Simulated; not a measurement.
Si4CO (slab)

Input file:

```
crystal:
  lattice:
    - [3.8416079092, 0.0, 0.0]
    - [-1.9208039546, 3.3269300407, 0.0]
    - [0.0, 0.0, 20.5499118087]
  atoms:
    - { symbol: Si, position: [0.3333333333, 0.6666666667, 0.1946480373] }
    - { symbol: Si, position: [0.0, 0.0, 0.2328070785] }
    - { symbol: Si, position: [0.0, 0.0, 0.3529461984] }
    - { symbol: Si, position: [0.6666666667, 0.3333333333, 0.3844255821] }
    - { symbol: C, position: [0.6666666667, 0.6666666667, 0.4500980913] }
    - { symbol: O, position: [0.6666666667, 0.6666666667, 0.506059402] }
basis:
  ecutwfc: 420
kpoints:
  mp_grid: { grid: [9, 9, 1] }
hamiltonian:
  xc: pbesol
  pseudopotentials: { kind: paw, paw: { folder: soft_1 } }
scf:
  occupations: { method: gaussian, width: 0.05 }
output:
  forces: true
  eigenvalues: true
  write_density: true
  write_potential: true
  elf: true
  volumetric_format: npy
relax:
  adjacent_minimum: "off"
  f_tol: 0.025
  max_steps: 30
  constraints: [{ sites: [0, 1] }, { sites: [4, 5], fix: xy }]
efield:
  axis: 3
  dipole_correction: true
  ramp_width: 0.04
```

Launched as:

```sh
dft run input.yaml --threads 1 --pin off --max-ram 3072MiB --backend cpu --events-out ev --progress --plain --runs-dir out
```

The fields are those of the run's last geometry, not of the input's.

A point of a scan over the structure, not its minimum; not relaxed (largest force 0.5 eV/Å); PAW files of the earlier set (soft_1).

Theory: DFT PBEsol, scalar-relativistic, plane waves, PAW.

In a PAW calculation such maps are meaningful between the atoms, not at the nuclei.

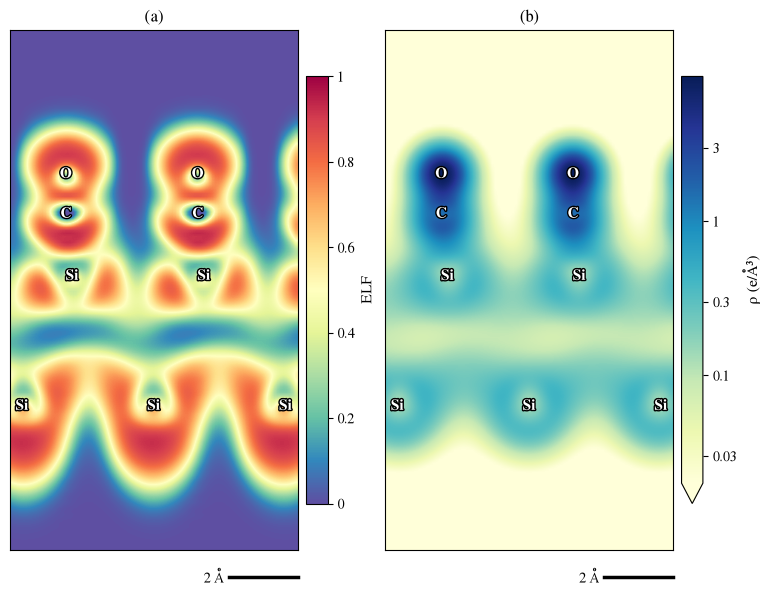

Figure 1. (a) electron localisation function; (b) valence electron density on the (010) plane of the calculation cell, a cut from vacuum to vacuum.

What do the fields say about this system?

The plane passes through Si, C and O nuclei.
C–O (1.16 Å): ρ at the midpoint is about 3.7 e/Å³; the ELF peaks at about 0.85 between the atoms.
Si–C (1.83 Å): ρ is about 0.88 e/Å³ halfway; the ELF peaks at about 0.95 between the atoms.
The density dies away to nearly zero in the vacuum.
The ELF also peaks beside O, away from the bonds: lone-pair regions.

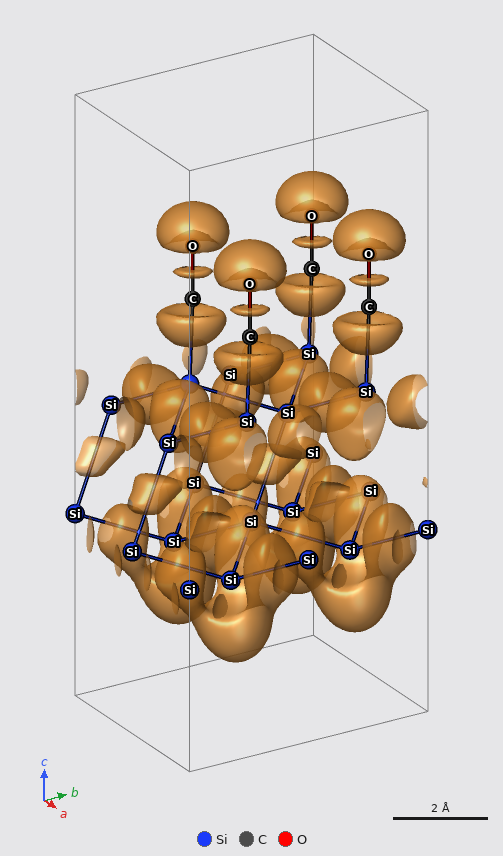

Figure 2. Isosurface of the ELF at 0.8 (orange), seen slightly off an axis. Only the valence region is drawn (cores and ρ < 0.01 e/Å³ removed). Sticks mark near contacts.

Identify the bonds, lone pairs and shells in this picture.

The surface consists of one region between bonded C–O atoms, one region between bonded C–Si atoms, four regions between bonded Si–Si atoms, one region on Si in which the atom's valence shell and bonds are merged and one lobe on O, pointing away from the bonds (lone pairs, which may merge into one lobe), counted in one cell of 6 atoms. Counts are for one cell; the picture repeats the cell along the surface.

Does the calculation give a band gap?

It is gapless in this calculation (a metal or semimetal).

The PBEsol relaxation behind this (6 atoms in its input) took 3.6 min of wall time on one thread of Arm Neoverse V2, with a peak memory of 0.57 GiB. The host was shared, and the program was a development build.
